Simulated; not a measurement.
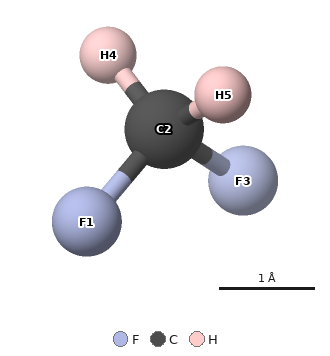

Fig. 1: The structure as given in the input (ball-and-stick view, seen at a tilt; atoms are numbered from 1 in the order of the input).

# Run report: CH$_{2}$F$_{2}$, geometry relaxation

System: CH$_{2}$F$_{2}$.
Method: RKS PBE0-D4/def2-TZVP.

Figures and captions count atoms from 1; the log counts them from 0 in places.

Input
```yaml
crystal:
  periodic: [false, false, false]
  atoms:
    - {symbol: F, position_ang: [0.242612, -1.393495, 1.108266]}
    - {symbol: C, position_ang: [0.063220, -0.087356, 0.853475]}
    - {symbol: F, position_ang: [-0.989745, 0.034254, -0.016674]}
    - {symbol: H, position_ang: [-0.207721, 0.430141, 1.775727]}
    - {symbol: H, position_ang: [0.953203, 0.316126, 0.366213]}
basis:
  gaussian: {orbitals: def2-TZVP}
hamiltonian: {xc: pbe0, dispersion: d4}
relax: {f_tol: 0.005, max_steps: 200}
```

Run on 4 threads of Arm Neoverse V1, 23 GiB of memory available, shared host.

Launched with:
```bash
dft run in.yaml --threads 4 --pin off --events-out ev --progress --plain --max-ram 9574MiB
```

The program's output
```
Functional definition: PBE0
  name "PBE0"
  cite "Adamo & Barone, J. Chem. Phys. 110, 6158 (1999) doi:10.1063/1.478522"
  cite "Perdew, Burke & Ernzerhof, Phys. Rev. Lett. 77, 3865 (1996) doi:10.1103/PhysRevLett.77.3865"
  parent pbe
  parameter a = 0.25
  parameter kappa = 0.804
  parameter beta = 0.06672455060314922
  exchange = (1 - a)*pbe_x(kappa = kappa, mu = beta*pi^2/3) + a*exact_x
  correlation = pbe_c(beta = beta)
580 factors; their error is unknown
mean field evaluation 1: about -6498.3961 eV, gradient 2.8e1 eV
mean field evaluation 2: about -6498.2178 eV, gradient 3.2e1 eV
mean field evaluation 4: about -6499.5317 eV, gradient 1.2e0 eV
mean field evaluation 8: about -6499.5512 eV, gradient 3.3e-1 eV
mean field -6499.55131776 eV, -238.8541053737 hartree, gradient 6.7e-5 eV, S^2 0.000000; 0 other end points of the search recorded, 0 dependent functions left out
the calculation of the forces begins
reference -6499.55133398 eV, -238.8541059697 hartree; 13, 13 occupied and 92, 92 virtual orbitals, 580 factors
relax step   1: F+E_penalty+E_count = -6499.58093677 eV  Δ(F+E_penalty+E_count) = +0.000e0 eV  max|allowed force component| = 6.515e-1 eV/Å  Δτ_max = 0.0000 Å  (23 SCF iters, accepted)
these checks for a lower state are left out or cut short: starts, cluster_reference, orbital_swaps, neighbouring_geometries, increment
580 factors; their error is unknown
mean field evaluation 16: about -6499.5378 eV, gradient 8.4e-1 eV
mean field -6499.55661167 eV, -238.8542999213 hartree, gradient 1.8e-5 eV, S^2 0.000000; 0 other end points of the search recorded, 0 dependent functions left out
the calculation of the forces begins
reference -6499.55662793 eV, -238.8543005186 hartree; 13, 13 occupied and 92, 92 virtual orbitals, 580 factors
relax step   2: F+E_penalty+E_count = -6499.58623294 eV  Δ(F+E_penalty+E_count) = -5.296e-3 eV  max|allowed force component| = 3.611e-1 eV/Å  Δτ_max = 0.0062 Å  (30 SCF iters, accepted)
these checks for a lower state are left out or cut short: starts, cluster_reference, orbital_swaps, neighbouring_geometries, increment
580 factors; their error is unknown
mean field -6499.55954617 eV, -238.8544077622 hartree, gradient 1.9e-5 eV, S^2 0.000000; 0 other end points of the search recorded, 0 dependent functions left out
the calculation of the forces begins
reference -6499.55956247 eV, -238.8544083610 hartree; 13, 13 occupied and 92, 92 virtual orbitals, 580 factors
relax step   3: F+E_penalty+E_count = -6499.58917254 eV  Δ(F+E_penalty+E_count) = -2.940e-3 eV  max|allowed force component| = 8.079e-3 eV/Å  Δτ_max = 0.0085 Å  (28 SCF iters, accepted)
these checks for a lower state are left out or cut short: starts, cluster_reference, orbital_swaps, neighbouring_geometries, increment
580 factors; their error is unknown
mean field evaluation 32: about -6499.5594 eV, gradient 3.2e-1 eV
mean field -6499.55955000 eV, -238.8544079027 hartree, gradient 1.8e-5 eV, S^2 0.000000; 0 other end points of the search recorded, 0 dependent functions left out
the calculation of the forces begins
reference -6499.55956629 eV, -238.8544085014 hartree; 13, 13 occupied and 92, 92 virtual orbitals, 580 factors
relax step   4: F+E_penalty+E_count = -6499.58917609 eV  Δ(F+E_penalty+E_count) = -3.544e-6 eV  max|allowed force component| = 9.958e-4 eV/Å  Δτ_max = 0.0002 Å  (29 SCF iters, accepted)
```

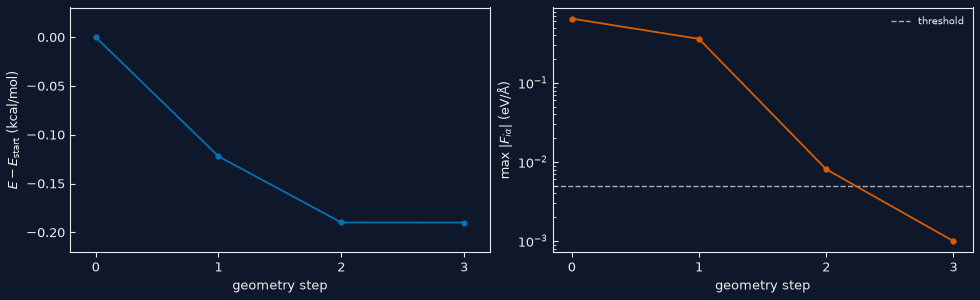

Fig. 2: Progress of the relaxation, step by step (the first geometry is step 0 here and step 1 in the log). C2 moves most after the best rigid fit: 0.014 Å. Largest moves by element: C 0.014 Å, F 0.006 Å, H 0.005 Å. Distances before and after: C2–F3 1.371 → 1.351 Å, F1–C2 1.343 → 1.351 Å. Over 3 geometry steps the energy falls by 0.19 kcal/mol. The largest force component goes from 0.65 to 0.001 eV/Å. (Atoms are counted from 1 in the order of the input.)

```
580 factors; their error is unknown
mean field -6499.55955000 eV, -238.8544079027 hartree, gradient 1.8e-5 eV, S^2 0.000000; 1 other end points of the search recorded, 0 dependent functions left out
the calculation of the forces begins
reference -6499.55956629 eV, -238.8544085014 hartree; 13, 13 occupied and 92, 92 virtual orbitals, 580 factors
Total energy: -6499.58919238 eV, -238.8554972402 hartree
Atom 0 at     0.245191    -1.395104     1.110296 Å, force    -0.000040     0.000842    -0.000063 eV/Å
Atom 1 at     0.051835    -0.084119     0.845303 Å, force     0.000328     0.000391     0.000091 eV/Å
Atom 2 at    -0.984066     0.034220    -0.014464 Å, force     0.000700     0.000068     0.000630 eV/Å
Atom 3 at    -0.203124     0.429393     1.776521 Å, force     0.000007    -0.000711    -0.000973 eV/Å
Atom 4 at     0.951733     0.315281     0.369351 Å, force    -0.000996    -0.000591     0.000316 eV/Å
Dipole moment:     0.206670     0.292546     0.145894 e Å
```

Trajectory as extended XYZ (Å, eV, eV/Å), 4 frames, from step=1 to step=4
```
5
Properties=species:S:1:pos:R:3:forces:R:3 step=1 energy=-6499.58094
F     0.2426   -1.3935    1.1083    0.0982  -0.1569   0.0799
C     0.0632   -0.0874    0.8535   -0.6515   0.1621  -0.4933
F    -0.9897    0.0343   -0.0167    0.4369  -0.0111   0.3235
H    -0.2077    0.4301    1.7757    0.0664   0.0081   0.0620
H     0.9532    0.3161    0.3662    0.0499  -0.0022   0.0279
5
Properties=species:S:1:pos:R:3:forces:R:3 step=2 energy=-6499.58623
F     0.2447   -1.3942    1.1096    0.0404  -0.1199   0.0449
C     0.0578   -0.0875    0.8504   -0.3611   0.1663  -0.3077
F    -0.9871    0.0355   -0.0166    0.2569  -0.0325   0.2082
H    -0.2052    0.4302    1.7759    0.0285  -0.0076   0.0367
H     0.9513    0.3157    0.3677    0.0353  -0.0064   0.0179
5
Properties=species:S:1:pos:R:3:forces:R:3 step=3 energy=-6499.58917
F     0.2453   -1.3953    1.1103   -0.0023   0.0046  -0.0010
C     0.0518   -0.0843    0.8453    0.0056   0.0081   0.0003
F    -0.9841    0.0343   -0.0146    0.0022  -0.0024   0.0041
H    -0.2031    0.4296    1.7767    0.0006  -0.0060  -0.0074
H     0.9517    0.3154    0.3693   -0.0062  -0.0042   0.0040
5
Properties=species:S:1:pos:R:3:forces:R:3 step=4 energy=-6499.58918
F     0.2452   -1.3951    1.1103    0.0000   0.0008  -0.0001
C     0.0518   -0.0841    0.8453    0.0003   0.0004   0.0001
F    -0.9841    0.0342   -0.0145    0.0007   0.0001   0.0006
H    -0.2031    0.4294    1.7765    0.0000  -0.0007  -0.0010
H     0.9517    0.3153    0.3694   -0.0010  -0.0006   0.0003
```

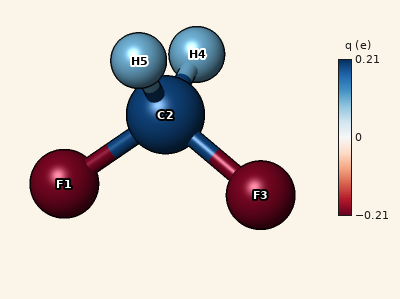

Fig. 3: Mulliken charges, as the colour of each atom (ball-and-stick view, seen at a tilt; atoms are numbered from 1 in the order of the input; Mulliken charges depend strongly on the basis). By element: F −0.20, C +0.19 and H +0.10 e.

Key numbers

| quantity | value |
| --- | --- |
| outcome | converged |
| total energy | −6499.5892 eV |
| mean-field energy | −6499.5596 eV |
| dispersion energy | −0.0296 eV |
| SCF solution under orbital rotations | stable |
| largest force (length of the vector) at the end | 0.001 eV/Å |
| dipole moment | 1.86 D |
| wall time | 2.9 s (CPU time 10 s) |
| peak memory | 0.42 GiB |
